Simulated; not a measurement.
# Geometry relaxation of Zn

Zn (1 atom in the cell), computed with DFT PBE, scalar-relativistic, plane waves, PAW, no spin polarisation.

The structure was made by swapping elements on the sites of another compound; it need not be a known phase. It belongs to a series of runs on one base structure; here: Hg -> Zn on all its sites, cell and atoms relaxed. Figures and captions count atoms from 1; the log counts them from 0 in places.

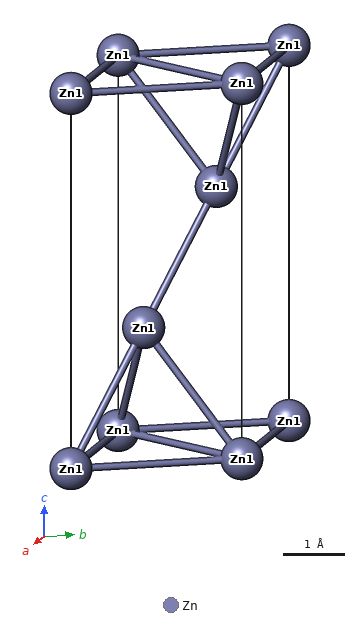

The structure as given in the input (ball-and-stick view of the cell 3 times as large as that of the calculation, set on its symmetry axes, seen slightly off an axis; atoms are numbered from 1 in the order of the input). Near neighbours in the crystal (not all of them lie inside the picture): Zn has 12 Zn at 2.69 to 2.90 Å.

**Input**
```yaml
crystal:
  lattice:
    - [1.4486842175, 0.836398223, 2.1078587498]
    - [-1.4486842175, 0.836398223, 2.1078587498]
    - [0.0, -1.6727964459, 2.1078587498]
  atoms:
    - { symbol: Zn, position: [0.0, 0.0, 0.0] }
basis:
  ecutwfc: 420
kpoints:
  mp_grid: { grid: [18, 18, 18] }
hamiltonian:
  xc: pbe
scf:
  occupations: { method: gaussian, width: 0.1 }
output:
  forces: true
  stress: true
  eigenvalues: true
relax:
  adjacent_minimum: "off"
  f_tol: 0.01
  max_steps: 60
  cell: { stress_tol: 0.1 }
```

Hardware: 1 thread of Intel Xeon @ 2.90GHz (Ice Lake), 192 GiB of memory available, shared host.

Launch command:
```bash
dft run input.yaml --threads 1 --pin off --max-ram 2560MiB --backend cpu --events-out ev --progress --plain --runs-dir out
```

**Output**
```
Engine: dft, x86_64-unknown-linux-gnu
Pseudopotentials: kind: paw
Pseudopotential: Zn, paw, valence charge 12, recommended cutoff 420 eV (normal), Zn.paw
Functional definition: PBE
  parameter kappa = 0.804
  parameter beta = 0.06672455060314922
  exchange = pbe_x(kappa = kappa, mu = beta*pi^2/3)
  correlation = pbe_c(beta = beta)
Crystal: 1 atoms, lattice volume = 15.324 Å³
Basis set: ecut = 420 eV, 307 PW (Γ), exchange–correlation on 36×36×36 points (8 copies of the dense FFT grid, shifted against one another)
Bands: 10, of which v1, the nominal top of the filled ones, is band 6 counted from 1 (5 counted from 0)
Symmetry: 12 space group operations
Space group: R-3m (ITA 166), of the structure as read, at distance tolerance 2.5e-5 Å
k-points: 580 of 5832
Non-local potential: Zn, projectors of the file, l = 0: 2, l = 1: 2, l = 2: 3, l = 3: 1
PAW form: soft (Blöchl's): semilocal exchange-correlation on the pseudo side does not see the compensation charge
PAW one-centre angular grid: Zn, 590 points (default); XC on 64 Gauss nodes
Initial density: superposition of atomic densities (neutral atoms: chi_scale 0, normalization atom), corrected by the library's trained network
Initial wavefunctions: pseudopotential atomic-orbital guess
Functional: x = pbe(κ = 0.804, μ = 0.2195149727645171), c = pbe(β = 0.06672455060314922)
SCF iter   1: F=—  HF=-3319.005706 eV  |F-HF|=—  |Δ(HF+E_count)|=         —  Δρ=2.05e-3  dr2=4.14e-4  ethr=1.77e-3  ⟨swp⟩=4.8  Hψ=37439  notcnv=0
preconditioner: auto → none  [metal: Δε(μ)=0.014 eV  Ē_g=17.010 eV  σ=0.100 eV  W_gap=0.08  n_scr=0 (ndim 8)  ℏωp=32.9 eV  f_vac=0.000  D(μ)=0.27/eV (n_scr^D=0)]
SCF iter   2: F=—  HF=-3319.005619 eV  |F-HF|=—  |Δ(HF+E_count)|=   8.80e-5  Δρ=2.47e-3  dr2=4.75e-4  ethr=3.45e-6  ⟨swp⟩=2.0  Hψ=13914  notcnv=0
SCF iter   3: F=—  HF=-3319.005417 eV  |F-HF|=—  |Δ(HF+E_count)|=   2.02e-4  Δρ=7.37e-4  dr2=3.66e-5  ethr=3.45e-6  ⟨swp⟩=2.0  Hψ=8579  notcnv=0
SCF iter   4: F=—  HF=-3319.005412 eV  |F-HF|=—  |Δ(HF+E_count)|=   4.61e-6  Δρ=6.21e-5  dr2=3.62e-7  ethr=3.05e-7  ⟨swp⟩=2.0  Hψ=8894  notcnv=0
SCF iter   5: F=—  HF=-3319.005413 eV  |F-HF|=—  |Δ(HF+E_count)|=   3.27e-7  Δρ=4.25e-5  dr2=1.70e-7  ethr=3.01e-9  ⟨swp⟩=2.2  Hψ=7551  notcnv=0
SCF iter   6: F=-3319.005413 eV  HF=-3319.005413 eV  |F-HF|=1.54e-8  |Δ(HF+E_count)|=   5.06e-8  Δρ=1.29e-5  dr2=1.42e-8  ethr=8.33e-10  ⟨swp⟩=4.4  Hψ=19853  notcnv=0
SCF 1 converged in 6 iterations: F = -3319.005413 eV  dr2 = 1.42e-8
  greatest PAW one-centre occupation: 0.982 electrons in one spin orbital (limit 2), on the Zn atom at site 0 (counted from 0), in its partial waves of l = 2
relax step   1: F+E_penalty+E_count = -3319.00541260 eV  Δ(F+E_penalty+E_count) = +0.000e0 eV  max|allowed force component| = 0.000e0 eV/Å  Δτ_max = 0.0000 Å  P = +0.101 GPa  Ω = 15.324 Å³  (6 SCF iters, dr2 threshold 1.00e-7 eV, accepted)
Crystal: 1 atoms, lattice volume = 15.287 Å³
Initial density: handed on by an earlier stage of this run
Initial wavefunctions: those handed on with the density
iter 1 solved again at ethr=6.87e-8 eV; its pass at ethr=3.10e-3 eV (dr2=8.25e-6 eV) is discarded
SCF iter   1: F=—  HF=-3319.006811 eV  |F-HF|=—  |Δ(HF+E_count)|=         —  Δρ=2.58e-4  dr2=8.01e-6  ethr=6.87e-8  ⟨swp⟩=2.7  Hψ=56846  notcnv=0
preconditioner: auto → none  [metal: Δε(μ)=0.006 eV  Ē_g=17.015 eV  σ=0.100 eV  W_gap=0.03  n_scr=0 (ndim 8)  ℏωp=32.9 eV  f_vac=0.000  D(μ)=0.31/eV (n_scr^D=0)]
SCF iter   2: F=—  HF=-3319.006809 eV  |F-HF|=—  |Δ(HF+E_count)|=   1.65e-6  Δρ=1.93e-4  dr2=2.18e-6  ethr=6.68e-8  ⟨swp⟩=2.4  Hψ=9167  notcnv=0
SCF iter   3: F=—  HF=-3319.006810 eV  |F-HF|=—  |Δ(HF+E_count)|=   2.98e-7  Δρ=6.82e-5  dr2=6.02e-7  ethr=1.82e-8  ⟨swp⟩=2.0  Hψ=8870  notcnv=0
SCF iter   4: F=-3319.006810 eV  HF=-3319.006810 eV  |F-HF|=3.15e-9  |Δ(HF+E_count)|=   3.61e-8  Δρ=1.17e-5  dr2=1.15e-8  ethr=8.33e-10  ⟨swp⟩=3.3  Hψ=24151  notcnv=0
SCF 2 converged in 4 iterations: F = -3319.006810 eV  dr2 = 1.15e-8
relax step   2: F+E_penalty+E_count = -3319.00680951 eV  Δ(F+E_penalty+E_count) = -1.397e-3 eV  max|allowed force component| = 0.000e0 eV/Å  Δτ_max = 0.0000 Å  P = +0.016 GPa  Ω = 15.287 Å³  energy of the carried Pulay correction = +4.113e-5 eV  (4 SCF iters, dr2 threshold 1.00e-7 eV, accepted)
Crystal: 1 atoms, lattice volume = 15.102 Å³
iter 1 solved again at ethr=1.13e-6 eV; its pass at ethr=3.10e-3 eV (dr2=1.36e-4 eV) is discarded
SCF iter   1: F=—  HF=-3319.008456 eV  |F-HF|=—  |Δ(HF+E_count)|=         —  Δρ=1.06e-3  dr2=1.45e-4  ethr=1.13e-6  ⟨swp⟩=2.2  Hψ=58933  notcnv=0
preconditioner: auto → none  [metal: Δε(μ)=0.015 eV  Ē_g=17.096 eV  σ=0.100 eV  W_gap=0.08  n_scr=0 (ndim 8)  ℏωp=33.1 eV  f_vac=0.000  D(μ)=0.29/eV (n_scr^D=0)]
SCF iter   2: F=—  HF=-3319.008438 eV  |F-HF|=—  |Δ(HF+E_count)|=   1.82e-5  Δρ=6.55e-4  dr2=2.62e-5  ethr=1.13e-6  ⟨swp⟩=2.0  Hψ=8838  notcnv=0
SCF iter   3: F=—  HF=-3319.008423 eV  |F-HF|=—  |Δ(HF+E_count)|=   1.47e-5  Δρ=2.40e-4  dr2=6.97e-6  ethr=2.19e-7  ⟨swp⟩=2.0  Hψ=9028  notcnv=0
SCF iter   4: F=—  HF=-3319.008424 eV  |F-HF|=—  |Δ(HF+E_count)|=   6.59e-7  Δρ=6.46e-5  dr2=3.40e-7  ethr=5.80e-8  ⟨swp⟩=2.0  Hψ=8810  notcnv=0
SCF iter   5: F=-3319.008424 eV  HF=-3319.008424 eV  |F-HF|=2.23e-9  |Δ(HF+E_count)|=   1.68e-7  Δρ=8.02e-6  dr2=4.89e-9  ethr=8.33e-10  ⟨swp⟩=5.7  Hψ=31327  notcnv=0
SCF 3 converged in 5 iterations: F = -3319.008424 eV  dr2 = 4.89e-9
  greatest PAW one-centre occupation: 0.981 electrons in one spin orbital (limit 2), on the Zn atom at site 0 (counted from 0), in its partial waves of l = 2
relax step   3: F+E_penalty+E_count = -3319.00842402 eV  Δ(F+E_penalty+E_count) = -1.615e-3 eV  max|allowed force component| = 0.000e0 eV/Å  Δτ_max = 0.0000 Å  P = +0.471 GPa  Ω = 15.102 Å³  energy of the carried Pulay correction = +2.049e-4 eV  (5 SCF iters, dr2 threshold 1.00e-7 eV, accepted)
Crystal: 1 atoms, lattice volume = 15.269 Å³
iter 1 solved again at ethr=1.88e-6 eV; its pass at ethr=3.10e-3 eV (dr2=2.26e-4 eV) is discarded
SCF iter   1: F=—  HF=-3319.008496 eV  |F-HF|=—  |Δ(HF+E_count)|=         —  Δρ=1.47e-3  dr2=2.15e-4  ethr=1.88e-6  ⟨swp⟩=2.4  Hψ=58004  notcnv=0
preconditioner: auto → none  [metal: Δε(μ)=0.023 eV  Ē_g=17.023 eV  σ=0.100 eV  W_gap=0.13  n_scr=0 (ndim 8)  ℏωp=32.9 eV  f_vac=0.000  D(μ)=0.29/eV (n_scr^D=0)]
SCF iter   2: F=—  HF=-3319.008458 eV  |F-HF|=—  |Δ(HF+E_count)|=   3.84e-5  Δρ=5.78e-4  dr2=2.52e-5  ethr=1.80e-6  ⟨swp⟩=2.0  Hψ=8855  notcnv=0
SCF iter   3: F=—  HF=-3319.008433 eV  |F-HF|=—  |Δ(HF+E_count)|=   2.48e-5  Δρ=2.57e-4  dr2=7.49e-6  ethr=2.10e-7  ⟨swp⟩=2.0  Hψ=9159  notcnv=0
SCF iter   4: F=—  HF=-3319.008432 eV  |F-HF|=—  |Δ(HF+E_count)|=   1.24e-6  Δρ=4.97e-5  dr2=2.71e-7  ethr=6.24e-8  ⟨swp⟩=1.1  Hψ=5983  notcnv=0
SCF iter   5: F=-3319.008432 eV  HF=-3319.008432 eV  |F-HF|=5.68e-9  |Δ(HF+E_count)|=   5.12e-8  Δρ=9.59e-6  dr2=6.49e-9  ethr=8.33e-10  ⟨swp⟩=5.7  Hψ=31510  notcnv=0
SCF 4 converged in 5 iterations: F = -3319.008432 eV  dr2 = 6.49e-9
relax step   4: F+E_penalty+E_count = -3319.00843212 eV  Δ(F+E_penalty+E_count) = -8.104e-6 eV  max|allowed force component| = 0.000e0 eV/Å  Δτ_max = 0.0000 Å  P = -0.389 GPa  Ω = 15.269 Å³  energy of the carried Pulay correction = +1.045e-4 eV  (5 SCF iters, dr2 threshold 1.00e-7 eV, accepted)
Crystal: 1 atoms, lattice volume = 15.182 Å³
iter 1 solved again at ethr=4.99e-7 eV; its pass at ethr=3.10e-3 eV (dr2=5.99e-5 eV) is discarded
SCF iter   1: F=—  HF=-3319.008653 eV  |F-HF|=—  |Δ(HF+E_count)|=         —  Δρ=6.83e-4  dr2=4.75e-5  ethr=4.99e-7  ⟨swp⟩=3.2  Hψ=55652  notcnv=0
preconditioner: auto → none  [metal: Δε(μ)=0.025 eV  Ē_g=17.054 eV  σ=0.100 eV  W_gap=0.14  n_scr=0 (ndim 8)  ℏωp=33.0 eV  f_vac=0.000  D(μ)=0.29/eV (n_scr^D=0)]
SCF iter   2: F=—  HF=-3319.008638 eV  |F-HF|=—  |Δ(HF+E_count)|=   1.46e-5  Δρ=2.80e-4  dr2=5.31e-6  ethr=3.96e-7  ⟨swp⟩=2.0  Hψ=8910  notcnv=0
SCF iter   3: F=—  HF=-3319.008633 eV  |F-HF|=—  |Δ(HF+E_count)|=   4.85e-6  Δρ=9.92e-5  dr2=1.21e-6  ethr=4.43e-8  ⟨swp⟩=2.0  Hψ=9181  notcnv=0
SCF iter   4: F=-3319.008633 eV  HF=-3319.008633 eV  |F-HF|=4.27e-10  |Δ(HF+E_count)|=   3.38e-7  Δρ=1.54e-5  dr2=2.53e-8  ethr=8.33e-10  ⟨swp⟩=4.1  Hψ=26073  notcnv=0
SCF 5 converged in 4 iterations: F = -3319.008633 eV  dr2 = 2.53e-8
relax step   5: F+E_penalty+E_count = -3319.00863289 eV  Δ(F+E_penalty+E_count) = -2.008e-4 eV  max|allowed force component| = 0.000e0 eV/Å  Δτ_max = 0.0000 Å  P = +0.014 GPa  Ω = 15.182 Å³  energy of the carried Pulay correction = +1.610e-4 eV  (4 SCF iters, dr2 threshold 1.00e-7 eV, accepted)
Basis set: ecut = 420 eV, 307 PW (Γ), exchange–correlation on 40×40×40 points (8 copies of the dense FFT grid, shifted against one another)
Initial wavefunctions: pseudopotential atomic-orbital guess (no wavefunctions were taken with the density)
iter 1 solved again at ethr=9.72e-7 eV; its pass at ethr=3.10e-3 eV (dr2=1.17e-4 eV) is discarded
SCF iter   1: F=—  HF=-3319.008356 eV  |F-HF|=—  |Δ(HF+E_count)|=         —  Δρ=5.17e-4  dr2=9.30e-7  ethr=9.72e-7  ⟨swp⟩=2.2  Hψ=51242  notcnv=0
preconditioner: auto → none  [metal: Δε(μ)=0.026 eV  Ē_g=17.062 eV  σ=0.100 eV  W_gap=0.15  n_scr=0 (ndim 8)  ℏωp=33.0 eV  f_vac=0.000  D(μ)=0.29/eV (n_scr^D=0)]
SCF iter   2: F=—  HF=-3319.008455 eV  |F-HF|=—  |Δ(HF+E_count)|=   9.88e-5  Δρ=2.60e-4  dr2=2.97e-7  ethr=7.75e-9  ⟨swp⟩=2.4  Hψ=9151  notcnv=0
SCF iter   3: F=—  HF=-3319.008487 eV  |F-HF|=—  |Δ(HF+E_count)|=   3.17e-5  Δρ=5.27e-5  dr2=1.64e-7  ethr=2.47e-9  ⟨swp⟩=2.0  Hψ=9259  notcnv=0
SCF iter   4: F=—  HF=-3319.008487 eV  |F-HF|=—  |Δ(HF+E_count)|=   2.81e-7  Δρ=9.76e-6  dr2=6.39e-10  ethr=1.37e-9  ⟨swp⟩=2.0  Hψ=8779  notcnv=0
SCF iter   5: F=-3319.008487 eV  HF=-3319.008487 eV  |F-HF|=0.00e0  |Δ(HF+E_count)|=   4.42e-8  Δρ=2.30e-7  dr2=5.42e-12  ethr=1.00e-12  ⟨swp⟩=3.6  Hψ=23367  notcnv=0
SCF 6 converged in 5 iterations: F = -3319.008487 eV  dr2 = 5.42e-12
relax step   6: F+E_penalty+E_count = -3319.00848704 eV  Δ(F+E_penalty+E_count) = +1.458e-4 eV  max|allowed force component| = 0.000e0 eV/Å  Δτ_max = 0.0000 Å  P = +0.012 GPa  Ω = 15.182 Å³  stress off target by 3.73e-2 GPa  SCF on the basis re-selected at this cell (its energy is not comparable with the rows above)  (5 SCF iters)
```

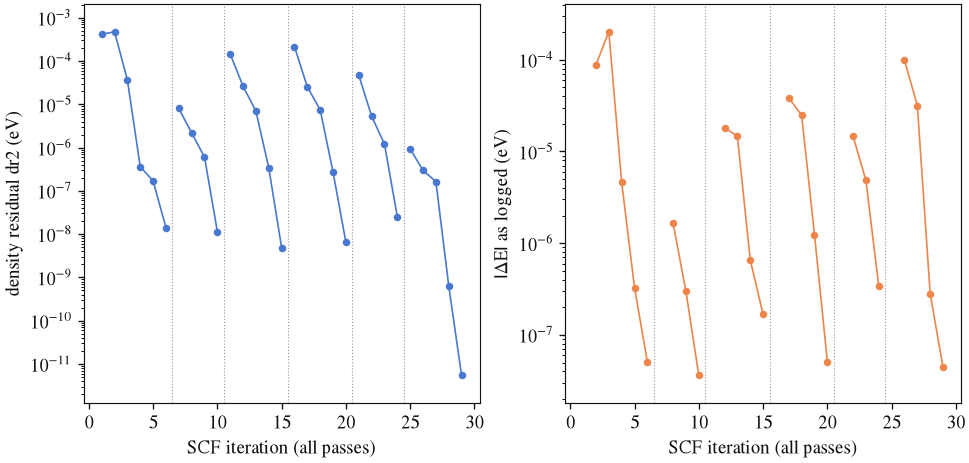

Convergence of the self-consistent field: density residual dr2 and size of the energy change against the SCF iteration. The dotted lines part the SCF passes of the relaxation: geometry steps, rejected trials and re-solves on a re-selected basis. The 6 passes take 4 to 6 iterations each, 29 in all.

```
basis re-selected at this cell: Δ(F+E_penalty+E_count) = +1.458e-4 eV, ΔP = -0.002 GPa vs the last step (what re-selecting the basis moved, of the pressure what is left beyond the Pulay correction that the steps carried, after the strain that the cell walked since its last selection, with what the two solves' SCF thresholds leave and, on support functions, any second-order correction that the steps lacked; it is no measure of the basis error at this ecutwfc). The dense FFT grid was sized anew with the basis: this SCF ran on 20×20×20 points, the steps before it on 18×18×18, so part of this shift can come from that change (see relax.cell in the input reference). This SCF's stress stands 3.73e-2 GPa from its target on what of the cell is left free (relax.cell.stress_tol is 1.00e-1 GPa) and its largest allowed force component is 0.00e0 eV/Å (relax.f_tol is 1.00e-2 eV/Å): within both
SCF converged after 5 iterations
Free energy (F): -3319.008487 eV
Harris-Foulkes:  -3319.008487 eV  (|F-HF|=0.00e0)
Internal energy: -3319.007054 eV  (E = F + TS)
E sigma→0 (E₀):  -3319.007771 eV
Entropy (-TS):   -0.001433 eV (-1.433 meV/atom)
Fermi energy:    10.974004 eV
--- Per-component energies (eV) ---
  E_band       = 49.497068
  E_kinetic    = 130.951306
  E_local      = -1531.040668  (includes V_loc(G=0)·N_el)
  E_nonlocal   = 610.643460
  E_hartree    = 641.677241
  E_xc         = -137.684635
  E_vxc        = -52.571848  (∫ρ·V_xc dr)
  E_paw        = -1824.857069  (= ΣΔE_a)
  E_vpaw       = -391.839375  (= ΣTr[D̂ρ^β])
  E_aug_tail   = -0.000339  (compensation charges beyond the density's cutoff)
  E_ewald      = -1208.696350
  E_smearing   = -0.001433  (= −TS)
  E_closure    = 0.000000  (closes the sum)
  Σ components = -3319.008487   (vs F -3319.008487, Δ=0.00e0)
--- Forces (eV/Å), atoms counted from 1 ---
  atom   1  Zn     0.00000000     0.00000000    -0.00000000
  max |Σ_I F_I| component: 1.03e-33 eV/Å
--- Stress (GPa, compression-positive) ---
        0.037078      -0.000000       0.000000
       -0.000000       0.037078      -0.000000
        0.000000      -0.000000      -0.037274
  P = ⅓ Tr σ = 0.0123 GPa (0.123 kbar)
--- Band table (eV; the first three rows and the last of 580) ---
  k-point 0: bands = ["0.6749", "3.3559", "3.3559", "3.5400", "3.8187", "3.8187", "28.3690", "28.3690", "28.7180", "31.0706"]
  k-point 1: bands = ["0.7651", "3.3540", "3.3631", "3.5469", "3.8164", "3.8165", "26.7272", "28.1268", "28.5029", "31.4644"]
  k-point 2: bands = ["1.0317", "3.3495", "3.3810", "3.5672", "3.8127", "3.8133", "24.1347", "27.6421", "28.2437", "31.0103"]
  k-point 579: bands = ["2.7359", "3.3980", "3.3980", "4.1292", "4.1292", "8.5733", "10.5451", "25.0573", "25.0573", "27.4102"]
--- Relaxed structure (5 steps of the walk, 5 accepted, 1 SCFs on fresh bases) ---
  F+E_penalty+E_count = -3319.00848704 eV   max|allowed force component| = 0.000e0 eV/Å   (the final SCF, on the basis selected at the relaxed cell)
  cell:  # Å, volume = 15.1824 Å³
    - [1.4197320595622978, 0.8196826867826272, 2.1743875382068962]
    - [-1.4197320595622978, 0.8196826867826272, 2.1743875382068962]
    - [-9.74732160887275e-33, -1.6393653735136762, 2.1743875382263402]
  atoms:
    - { symbol: Zn, position: [0.0, 0.0, 0.0] }
```

**Trajectory as extended XYZ (Å, eV, eV/Å), 6 frames, from step=1 to step=6**
```
1
Lattice="1.4487 0.8364 2.1079 -1.4487 0.8364 2.1079 0.0000 -1.6728 2.1079" Properties=species:S:1:pos:R:3:forces:R:3 step=1 energy=-3319.00541 pressure_GPa=0.10
Zn    0.0000    0.0000    0.0000    0.0000   0.0000   0.0000
1
Lattice="1.4415 0.8323 2.1236 -1.4415 0.8323 2.1236 0.0000 -1.6645 2.1236" Properties=species:S:1:pos:R:3:forces:R:3 step=2 energy=-3319.00681 pressure_GPa=0.02
Zn    0.0000    0.0000    0.0000    0.0000   0.0000   0.0000
1
Lattice="1.4223 0.8212 2.1551 -1.4223 0.8212 2.1551 0.0000 -1.6423 2.1551" Properties=species:S:1:pos:R:3:forces:R:3 step=3 energy=-3319.00842 pressure_GPa=0.47
Zn    0.0000    0.0000    0.0000    0.0000   0.0000   0.0000
1
Lattice="1.4206 0.8202 2.1840 -1.4206 0.8202 2.1840 0.0000 -1.6404 2.1840" Properties=species:S:1:pos:R:3:forces:R:3 step=4 energy=-3319.00843 pressure_GPa=-0.39
Zn    0.0000    0.0000    0.0000    0.0000   0.0000   0.0000
1
Lattice="1.4197 0.8197 2.1744 -1.4197 0.8197 2.1744 0.0000 -1.6394 2.1744" Properties=species:S:1:pos:R:3:forces:R:3 step=5 energy=-3319.00863 pressure_GPa=0.01
Zn    0.0000    0.0000    0.0000    0.0000   0.0000   0.0000
1
Lattice="1.4197 0.8197 2.1744 -1.4197 0.8197 2.1744 0.0000 -1.6394 2.1744" Properties=species:S:1:pos:R:3:forces:R:3 step=6 energy=-3319.00849 pressure_GPa=0.01
Zn    0.0000    0.0000    0.0000    0.0000   0.0000   0.0000
```

**Results in brief**

```json
{"quantity": "outcome", "value": "converged"}
{"quantity": "space group (tolerance 0.01 Å)", "value": "R-3m (166)"}
{"quantity": "electrons treated", "value": "12"}
{"quantity": "free energy", "value": "−3319.0085 eV"}
{"quantity": "Fermi energy", "value": "10.974 eV"}
{"quantity": "gap on the k-point mesh", "value": "none (metallic)"}
{"quantity": "pressure", "value": "0.01 GPa"}
{"quantity": "final volume", "value": "15.18 Å³"}
{"quantity": "largest force (length of the vector) at the end", "value": "under 0.001 eV/Å"}
{"quantity": "final cell", "value": "a = 2.723 Å, b = 2.723 Å, c = 2.723 Å, α = 62.85°, β = 62.85°, γ = 62.85°"}
{"quantity": "wall time", "value": "40 s"}
{"quantity": "peak memory", "value": "0.46 GiB"}
```
